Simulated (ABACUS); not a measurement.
Band-structure run, with input and output: FeSi2

System: FeSi2 (P4/mmm, 3 atoms in the cell).
Method: Kohn-Sham DFT of a periodic cell, LDA, PseudoDojo NC SR 0.4.1 LDA stringent, spin-polarised (ABACUS 3.10.1).

The structure derives from an entry of the Crystallography Open Database. It belongs to a series of runs on one base structure; here: bands on the converged density.

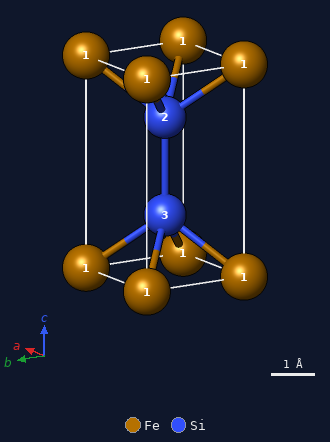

**Figure 1.** The structure (ball-and-stick view of the cell of the calculation, seen at an oblique angle; atoms are numbered from 1 in the order of the input). Near neighbours in the crystal (not all of them lie inside the picture): Fe has 8 Si at 2.35 Å; Si has 4 Fe at 2.35 Å and 1 Si at 2.36 Å.

Input file:
```
INPUT_PARAMETERS
suffix              FeSi2
calculation         nscf
basis_type          pw
pseudo_dir          ./
symmetry            -1
dft_functional      pz
ecutwfc             139.0
pseudo_rcut         10
nspin               2
nbands              24
ks_solver           dav
smearing_method     fd
smearing_sigma      0.00367493
scf_thr             1e-08
scf_nmax            100
mixing_type         broyden
mixing_beta         0.4
init_chg            file
pw_diag_thr         1e-07
out_band            1
kpar                4
```

File STRU:
```
ATOMIC_SPECIES
Fe 55.8450 Fe.upf
Si 28.0850 Si.upf

LATTICE_CONSTANT
1.8897261246

LATTICE_VECTORS
2.6840000000 0.0000000000 0.0000000000
0.0000000000 2.6840000000 0.0000000000
0.0000000000 0.0000000000 5.1280000000

ATOMIC_POSITIONS
Direct

Fe
0.0
1
0.0000000000 0.0000000000 0.0000000000 1 1 1 mag 3

Si
0.0
2
0.5000000000 0.5000000000 0.7300000000 1 1 1 mag 0
0.5000000000 0.5000000000 0.2700000000 1 1 1 mag 0
```

File KPT:
```
K_POINTS
12
Line
0.00000000 0.00000000 0.00000000 10 // G
0.00000000 0.50000000 0.00000000 10 // X
0.50000000 0.50000000 0.00000000 10 // M
0.00000000 0.00000000 0.00000000 10 // G
0.00000000 0.00000000 0.50000000 10 // Z
0.00000000 0.50000000 0.50000000 10 // R
0.50000000 0.50000000 0.50000000 10 // A
0.00000000 0.00000000 0.50000000 1 // Z
0.00000000 0.50000000 0.00000000 10 // X
0.00000000 0.50000000 0.50000000 1 // R
0.50000000 0.50000000 0.00000000 10 // M
0.50000000 0.50000000 0.50000000 1 // A
```

Run on 4 threads of Intel Xeon (Sapphire Rapids), 16 GiB of memory available, shared host.

Run as:
```bash
OMP_NUM_THREADS=1 mpirun -np 4 abacus > log
```

Output:
```
ABACUS v3.10.1

               Atomic-orbital Based Ab-initio Computation at UStc

 ------------------------------------------------------------------------------------

 READING GENERAL INFORMATION
                           global_out_dir = OUT.FeSi2/
                           global_in_card = INPUT
                               pseudo_dir = ./
                              orbital_dir =
                                    DSIZE = 4
                                    GSIZE = 1

 READING UNITCELL INFORMATION
                                    ntype = 2
                  lattice constant (Bohr) = 1.88973
              lattice constant (Angstrom) = 1

 READING ATOM TYPE 1
                               atom label = Fe
                      L=0, number of zeta = 1
                      L=1, number of zeta = 1
                      L=2, number of zeta = 1
             number of atom for this type = 1
               magnetization of element 1 = 3

 READING ATOM TYPE 2
                               atom label = Si
                      L=0, number of zeta = 1
                      L=1, number of zeta = 1
                      L=2, number of zeta = 1
             number of atom for this type = 2
               magnetization of element 2 = 0

                        TOTAL ATOM NUMBER = 3
DIRECT COORDINATES
    atom                   x                   y                   z     mag                  vx                  vy                  vz
taud_Fe1            0.0000000000        0.0000000000        0.0000000000  3.0000        0.0000000000        0.0000000000        0.0000000000
taud_Si1            0.5000000000        0.5000000000        0.7300000000  0.0000        0.0000000000        0.0000000000        0.0000000000
taud_Si2            0.5000000000        0.5000000000        0.2700000000  0.0000        0.0000000000        0.0000000000        0.0000000000

                          Volume (Bohr^3) = 249.293
                             Volume (A^3) = 36.9413

 Lattice vectors: (Cartesian coordinate: in unit of a_0)
               +2.684                  +0                  +0
                   +0              +2.684                  +0
                   +0                  +0              +5.128
 Reciprocal vectors: (Cartesian coordinate: in unit of 2 pi/a_0)
            +0.372578                  -0                  +0
                   -0           +0.372578                  -0
                   +0                  -0           +0.195008
 The esolver type has been set to : ksdft_pw

                PAO radial cut off (Bohr) = 10

 Read in pseudopotential file is Fe.upf
                     pseudopotential type = NC
          exchange-correlation functional = SLAPWNOGXNOGC
                 nonlocal core correction = 1
                        valence electrons = 16
                                     lmax = 2
                           number of zeta = 4
                     number of projectors = 6
                           L of projector = 0
                           L of projector = 0
                           L of projector = 1
                           L of projector = 1
                           L of projector = 2
                           L of projector = 2
 XC functional updated to : pz
          exchange-correlation functional = PZ
                PAO radial cut off (Bohr) = 10

 Read in pseudopotential file is Si.upf
                     pseudopotential type = NC
          exchange-correlation functional = SLAPWNOGXNOGC
                 nonlocal core correction = 1
                        valence electrons = 4
                                     lmax = 2
                           number of zeta = 2
                     number of projectors = 6
                           L of projector = 0
                           L of projector = 0
                           L of projector = 1
                           L of projector = 1
                           L of projector = 2
                           L of projector = 2
 XC functional updated to : pz
          exchange-correlation functional = PZ
     initial pseudo atomic orbital number = 18
 The readin total magnetization is 3

 SETUP THE ELECTRONS NUMBER
            electron number of element Fe = 16
      total electron number of element Fe = 16
            electron number of element Si = 4
      total electron number of element Si = 8
            AUTOSET number of electrons:  = 24
                           occupied bands = 12
                                   NBANDS = 24
                                   NLOCAL = 27

%%%%%%%%%%%%%%%%%%%%%%%%%%%%%%%%%%%%%%%%%%%%%%%%%%%%%%%%%%%%%%%%%%%%%%%%%%%%%%%%%%%%%%%%%%%%%%%%%%%%%%%%%%
 Warning: the number of valence electrons in pseudopotential > 8 for Fe: [Ar] 3d6 4s2
 Pseudopotentials with additional electrons can yield (more) accurate outcomes, but may be less efficient.
 If you're confident that your chosen pseudopotential is appropriate, you can safely ignore this warning.
%%%%%%%%%%%%%%%%%%%%%%%%%%%%%%%%%%%%%%%%%%%%%%%%%%%%%%%%%%%%%%%%%%%%%%%%%%%%%%%%%%%%%%%%%%%%%%%%%%%%%%%%%%

 SETUP THE PLANE WAVE BASIS
 energy cutoff for charge/potential (unit:Ry) = 556
            fft grid for charge/potential = [ 40, 40, 75 ]
                        fft grid division = [ 1, 1, 1 ]
        big fft grid for charge/potential = [ 40, 40, 75 ]
                                     nbxx = 120000
                                     nrxx = 120000

 SETUP PLANE WAVES FOR CHARGE/POTENTIAL
                    number of plane waves = 55081
                         number of sticks = 1137

 PARALLEL PW FOR CHARGE/POTENTIAL
     PROC   COLUMNS(POT)             PW
        1           1137          55081
 --------------- sum -------------------
        1           1137          55081
                            number of |g| = 3417
                                  max |g| = 50.2889
                                  min |g| = 0

----------- Double Check Mixing Parameters Begin ------------
mixing_type: broyden
mixing_beta: 0.4
mixing_gg0: 1
mixing_gg0_min: 0.1
mixing_beta_mag: 1.6
mixing_gg0_mag: 0
mixing_ndim: 8
----------- Double Check Mixing Parameters End ------------

 SETUP K-POINTS
                                    nspin = 2
                                   nkstot = 93
K-POINTS DIRECT COORDINATES
 KPOINTS    DIRECT_X    DIRECT_Y    DIRECT_Z  WEIGHT
       1  0.00000000  0.00000000  0.00000000  1.0000
       2  0.00000000  0.05000000  0.00000000  1.0000
       3  0.00000000  0.10000000  0.00000000  1.0000
       4  0.00000000  0.15000000  0.00000000  1.0000
       5  0.00000000  0.20000000  0.00000000  1.0000
       6  0.00000000  0.25000000  0.00000000  1.0000
       7  0.00000000  0.30000000  0.00000000  1.0000
       8  0.00000000  0.35000000  0.00000000  1.0000
       9  0.00000000  0.40000000  0.00000000  1.0000
      10  0.00000000  0.45000000  0.00000000  1.0000
      11  0.00000000  0.50000000  0.00000000  1.0000
      12  0.05000000  0.50000000  0.00000000  1.0000
      13  0.10000000  0.50000000  0.00000000  1.0000
      14  0.15000000  0.50000000  0.00000000  1.0000
      15  0.20000000  0.50000000  0.00000000  1.0000
      16  0.25000000  0.50000000  0.00000000  1.0000
      17  0.30000000  0.50000000  0.00000000  1.0000
      18  0.35000000  0.50000000  0.00000000  1.0000
      19  0.40000000  0.50000000  0.00000000  1.0000
      20  0.45000000  0.50000000  0.00000000  1.0000
      21  0.50000000  0.50000000  0.00000000  1.0000
      22  0.45000000  0.45000000  0.00000000  1.0000
      23  0.40000000  0.40000000  0.00000000  1.0000
      24  0.35000000  0.35000000  0.00000000  1.0000
      25  0.30000000  0.30000000  0.00000000  1.0000
      26  0.25000000  0.25000000  0.00000000  1.0000
      27  0.20000000  0.20000000  0.00000000  1.0000
      28  0.15000000  0.15000000  0.00000000  1.0000
      29  0.10000000  0.10000000  0.00000000  1.0000
      30  0.05000000  0.05000000  0.00000000  1.0000
[... 63 further k points ...]

           k-point number in this process = 24
       minimum distributed K point number = 23
                             nks(nspin=2) = 48
                          nkstot(nspin=2) = 186

[... K-POINTS CARTESIAN COORDINATES: 48 rows ...]

[... K-POINTS DIRECT COORDINATES: 48 rows ...]

 SETUP PLANE WAVES FOR WAVE FUNCTIONS
     energy cutoff for wavefunc (unit:Ry) = 139
              fft grid for wave functions = [ 40, 40, 75 ]
                    number of plane waves = 8611
                         number of sticks = 333

 PARALLEL PW FOR WAVE FUNCTIONS
     PROC   COLUMNS(POT)             PW
        1            333           8611
 --------------- sum -------------------
        1            333           8611

 SETUP NONLOCAL PSEUDOPOTENTIALS IN PLANE WAVE BASIS
 Fe non-local projectors:
 projector 1 L=0
 projector 2 L=0
 projector 3 L=1
 projector 4 L=1
 projector 5 L=2
 projector 6 L=2
 Si non-local projectors:
 projector 1 L=0
 projector 2 L=0
 projector 3 L=1
 projector 4 L=1
 projector 5 L=2
 projector 6 L=2
      TOTAL NUMBER OF NONLOCAL PROJECTORS = 54

 Init Non-Local PseudoPotential table :
 Init Non-Local-Pseudopotential done.

                                     npwx = 6941

 Make real space PAO into reciprocal space.
       max mesh points in Pseudopotential = 1001
     dq(describe PAO in reciprocal space) = 0.01
                                    max q = 1419

 number of pseudo atomic orbitals for Fe is 4
WARNING: norm of atomic wavefunction # 4 of atomic type Fe is 0.999923, renormalized

 number of pseudo atomic orbitals for Si is 2
WARNING: norm of atomic wavefunction # 2 of atomic type Si is 0.999862, renormalized

 -------------------------------------------
 NONSELF-CONSISTENT
 -------------------------------------------
                                 init_chg = file
 try to read charge from file
 Read in the charge density: OUT.FeSi2//FeSi2-CHARGE-DENSITY.restart

 PW ALGORITHM --------------- ION=   1  ELEC=   1--------------------------------

 k(1/186) Iter steps (avg)=18 threshold=1e-07
 k(2/186) Iter steps (avg)=12 threshold=1e-07
 k(3/186) Iter steps (avg)=16 threshold=1e-07

 k(4/186) Iter steps (avg)=15 threshold=1e-07
 k(5/186) Iter steps (avg)=21 threshold=1e-07
 k(6/186) Iter steps (avg)=18 threshold=1e-07
 k(7/186) Iter steps (avg)=16 threshold=1e-07
 k(8/186) Iter steps (avg)=14 threshold=1e-07
 k(9/186) Iter steps (avg)=15 threshold=1e-07
 k(10/186) Iter steps (avg)=15 threshold=1e-07
 k(11/186) Iter steps (avg)=19 threshold=1e-07
 k(12/186) Iter steps (avg)=16 threshold=1e-07
 k(13/186) Iter steps (avg)=14 threshold=1e-07
 k(14/186) Iter steps (avg)=17 threshold=1e-07
 k(15/186) Iter steps (avg)=13 threshold=1e-07
 k(16/186) Iter steps (avg)=12 threshold=1e-07
 k(17/186) Iter steps (avg)=11 threshold=1e-07
 k(18/186) Iter steps (avg)=11 threshold=1e-07
 k(19/186) Iter steps (avg)=12 threshold=1e-07
 k(20/186) Iter steps (avg)=16 threshold=1e-07
 k(21/186) Iter steps (avg)=10 threshold=1e-07
 k(22/186) Iter steps (avg)=18 threshold=1e-07
 k(23/186) Iter steps (avg)=17 threshold=1e-07
 k(24/186) Iter steps (avg)=17 threshold=1e-07
 k(25/186) Iter steps (avg)=16 threshold=1e-07
 k(26/186) Iter steps (avg)=14 threshold=1e-07
 k(27/186) Iter steps (avg)=16 threshold=1e-07
 k(28/186) Iter steps (avg)=16 threshold=1e-07
 k(29/186) Iter steps (avg)=25 threshold=1e-07
 k(30/186) Iter steps (avg)=16 threshold=1e-07
 k(31/186) Iter steps (avg)=18 threshold=1e-07
 k(32/186) Iter steps (avg)=15 threshold=1e-07
 k(33/186) Iter steps (avg)=16 threshold=1e-07
 k(34/186) Iter steps (avg)=17 threshold=1e-07
 k(35/186) Iter steps (avg)=19 threshold=1e-07
 k(36/186) Iter steps (avg)=16 threshold=1e-07
 k(37/186) Iter steps (avg)=14 threshold=1e-07
 k(38/186) Iter steps (avg)=21 threshold=1e-07
 k(39/186) Iter steps (avg)=13 threshold=1e-07
 k(40/186) Iter steps (avg)=12 threshold=1e-07
 k(41/186) Iter steps (avg)=11 threshold=1e-07
 k(42/186) Iter steps (avg)=11 threshold=1e-07
 k(43/186) Iter steps (avg)=12 threshold=1e-07
 k(44/186) Iter steps (avg)=16 threshold=1e-07
 k(45/186) Iter steps (avg)=12 threshold=1e-07
 k(46/186) Iter steps (avg)=19 threshold=1e-07
 k(47/186) Iter steps (avg)=17 threshold=1e-07
 k(48/186) Iter steps (avg)=17 threshold=1e-07
[... levels at 48 k points of this process ...]

          total magnetism (Bohr mag/cell) = 0.00224148
       absolute magnetism (Bohr mag/cell) = 0.00371108
                        nelec for spin up = 12.0011
                      nelec for spin down = 11.9989

 Density error is 0.00000000000
                          Error Threshold = 1.00000000000e-07
----------------------------------------------------------
     Energy           Rydberg                 eV
----------------------------------------------------------
 E_KohnSham     -269.6255956268      -3668.4444271685
 E_KS(sigma->0) -269.6246716520      -3668.4318558466
 E_Harris       -269.6255956268      -3668.4444271685
 E_band         -16.6596374176       -226.6659954928
 E_one_elec     -203.7563465686      -2772.2473169950
 E_Hartree      114.9694698534       1564.2398860448
 E_xc           -42.0637715004       -572.3069717748
 E_Ewald        -138.7730994617      -1888.1048817996
 E_entropy(-TS) -0.0018479496        -0.0251426438
 E_descf        0.0000000000         0.0000000000
 E_exx          0.0000000000         0.0000000000
 E_Fermi        1.0388517333         14.1343029495
----------------------------------------------------------

 charge density convergence is achieved
 final etot is -3668.4444272 eV
 EFERMI = 14.134302949 eV

 STATE ENERGY(eV) AND OCCUPATIONS    NSPIN == 2
SPIN UP :
 1/24 kpoint (Cartesian) = 0.0000 0.0000 0.0000 (6929 pws)
       1       -72.3131      0.0107527
       2       -38.8301      0.0107527
       3       -38.8301      0.0107527
       4       -38.7157      0.0107527
       5       0.122329      0.0107527
       6        4.85618      0.0107527
       7        6.10387      0.0107527
       8        10.3912      0.0107527
       9        12.3721      0.0107527
      10        12.5089      0.0107527
      11        12.5089      0.0107527
      12        13.4233      0.0107527
      13        18.5518    4.58843e-41
      14        18.5518    4.58843e-41
      15        20.4287    2.28640e-57
      16        21.2711    1.10258e-64
      17        22.1045    6.35755e-72
      18        22.1951    1.03868e-72
      19        23.5231    3.02841e-84
      20        23.5231    3.02840e-84
      21        25.3959        0.00000
      22        25.3959        0.00000
      23        27.9619        0.00000
      24        30.0451        0.00000

 2/24 kpoint (Cartesian) = 0.0000 0.018629 0.0000 (6921 pws)
       1       -72.3127      0.0107527
       2       -38.8335      0.0107527
       3       -38.8298      0.0107527
       4       -38.7153      0.0107527
       5       0.173349      0.0107527
       6        4.89157      0.0107527
       7        6.15283      0.0107527
       8        10.3920      0.0107527
       9        12.3704      0.0107527
      10        12.4633      0.0107527
      11        12.5186      0.0107527
      12        13.3751      0.0107527
      13        17.9641    5.84121e-36
      14        18.6251    1.05823e-41
      15        20.4881    6.96570e-58
      16        21.5840    2.11081e-67
      17        21.6522    5.38841e-68
      18        22.3575    4.03326e-74
      19        23.5371    2.29155e-84
      20        23.9717    3.84806e-88
      21        24.8766        0.00000
      22        25.4612        0.00000
      23        28.1709        0.00000
      24        30.2753        0.00000

 3/24 kpoint (Cartesian) = 0.0000 0.037258 0.0000 (6925 pws)
       1       -72.3118      0.0107527
       2       -38.8436      0.0107527
       3       -38.8289      0.0107527
       4       -38.7142      0.0107527
       5       0.325902      0.0107527
       6        4.99682      0.0107527
       7        6.29883      0.0107527
       8        10.3837      0.0107527
       9        12.3314      0.0107527
      10        12.3574      0.0107527
      11        12.5472      0.0107527
      12        13.2411      0.0107527
      13        16.8558    2.46944e-26
      14        18.8364    1.54804e-43
      15        20.5756    1.21149e-58
      16        20.7893    1.68470e-60
      17        21.7440    8.59673e-69
      18        23.0069    9.22728e-80
      19        23.5784    1.00195e-84
      20        24.0140    1.64890e-88
      21        24.6707        0.00000
      22        25.6539        0.00000
      23        28.6585        0.00000
      24        30.9271        0.00000

 4/24 kpoint (Cartesian) = 0.0000 0.055887 0.0000 (6941 pws)
       1       -72.3103      0.0107527
       2       -38.8592      0.0107527
       3       -38.8275      0.0107527
       4       -38.7125      0.0107527
       5       0.578449      0.0107527
       6        5.16901      0.0107527
       7        6.53915      0.0107527
       8        10.3296      0.0107527
       9        12.1257      0.0107527
      10        12.3074      0.0107527
      11        12.5922      0.0107527
      12        13.0468      0.0107527
      13        15.7558    8.86203e-17
      14        19.1645    2.18721e-46
      15        19.6579    1.13307e-50
      16        20.9827    3.52256e-62
      17        21.6360    7.46410e-68
      18        22.3369    6.09152e-74
      19        23.6458    2.60584e-85
      20        24.5711        0.00000
      21        25.3486        0.00000
      22        25.9634        0.00000
      23        29.3868        0.00000
      24        31.1923        0.00000

 5/24 kpoint (Cartesian) = 0.0000 0.074516 0.0000 (6935 pws)
       1       -72.3085      0.0107527
       2       -38.8789      0.0107527
       3       -38.8257      0.0107527
       4       -38.7103      0.0107527
       5       0.928309      0.0107527
       6        5.40280      0.0107527
       7        6.86904      0.0107527
       8        10.1521      0.0107527
       9        11.8620      0.0107527
      10        12.1840      0.0107527
      11        12.6497      0.0107527
      12        12.8221      0.0107527
      13        14.8821    3.43686e-09
      14        18.6752    3.88593e-42
      15        19.5862    4.75410e-50
      16        20.7279    5.75321e-60
      17        21.3658    1.65659e-65
      18        22.0035    4.79313e-71
      19        23.7364    4.25636e-86
      20        25.4400        0.00000
      21        26.0136        0.00000
      22        26.3702        0.00000
      23        30.2244        0.00000
      24        31.1753        0.00000

 6/24 kpoint (Cartesian) = 0.0000 0.093145 0.0000 (6913 pws)
       1       -72.3064      0.0107527
       2       -38.9007      0.0107527
       3       -38.8238      0.0107527
       4       -38.7078      0.0107527
       5        1.37135      0.0107527
       6        5.68938      0.0107527
       7        7.28112      0.0107527
       8        9.73980      0.0107527
       9        11.5561      0.0107527
      10        11.9913      0.0107527
      11        12.5939      0.0107527
      12        12.7144      0.0107527
      13        14.3545    0.000129850
      14        17.7677    2.96637e-34
      15        19.5522    9.37543e-50
      16        20.0817    2.36014e-54
      17        21.8321    1.47537e-69
      18        21.9823    7.31648e-71
      19        23.8457    4.77828e-87
      20        26.1880        0.00000
      21        26.6963        0.00000
      22        26.8363        0.00000
      23        29.9913        0.00000
      24        30.6289        0.00000

[... levels at 42 further k points ...]

 --------------------------------------------
 !FINAL_ETOT_IS -3668.444427168509 eV
 --------------------------------------------

 Output bands in file: OUT.FeSi2/BANDS_1.dat

 Output bands in file: OUT.FeSi2/BANDS_2.dat
```

Summary:

| quantity | value |
| --- | --- |
| outcome | converged |
| space group (tolerance 0.01 Å) | P4/mmm (123) |
| electrons treated | 24 |
| Fermi energy of the self-consistent step | 13.984 eV |
| net moment of the cell | 0.00 μB |
| integrated absolute moment | 0.00 μB |
| wall time | 31 s (CPU time 2 min) |
| peak memory | 1 GiB |
